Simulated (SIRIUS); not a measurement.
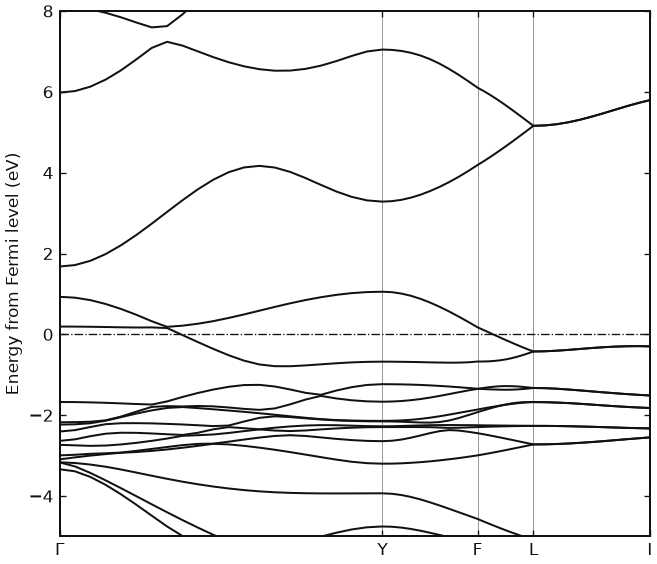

Band structure. Energies are counted from the Fermi level.

Calculation on CuO, space group C2/c, 4 atoms in the primitive cell; a = 2.90 Å, b = 2.90 Å, c = 5.13 Å, α = 97.69°, β = 97.69°, γ = 72.31°.

Level of theory: PBE, all-electron FP-LAPW (ZORA valence), no spin polarisation, no spin-orbit coupling, 8×8×4 k mesh, Fermi-Dirac smearing of 0.05 eV; code SIRIUS 7.12.0.

Does this material conduct, going by its bands?

Answer. A metal: 2 bands cross the Fermi level along this path.

Which levels at F lie nearest to the Fermi level?

Answer. At F the nearest levels lie 0.67 eV below and 0.17 eV above the Fermi level.

On which lines of the path do bands cross the Fermi level?

Answer. Bands cross the Fermi level on Γ–Y and F–L, and not on Y–F and L–I.

The run has no spin polarisation, though such a crystal can be magnetic. Semilocal functionals often make such compounds metallic where correlation or magnetic order opens a gap, which also shifts bond lengths. The k mesh is thin for a metal, so its Fermi level is uncertain. Bands are joined in order of energy, so crossings between the computed points show as kinks or gaps. In reduced coordinates of the cell that was run, Y is (−0.5, −0.5, 0), F is (−0.525, −0.525, 0.328), L is (−0.5, −0.5, 0.5) and I is (−0.634, −0.366, 0.5).

Time and hardware: the PBE band structure behind this (4 atoms in its input) took 6.2 min on one thread of Intel Xeon 6975P-C (Granite Rapids). The host was shared, so the time is rough.
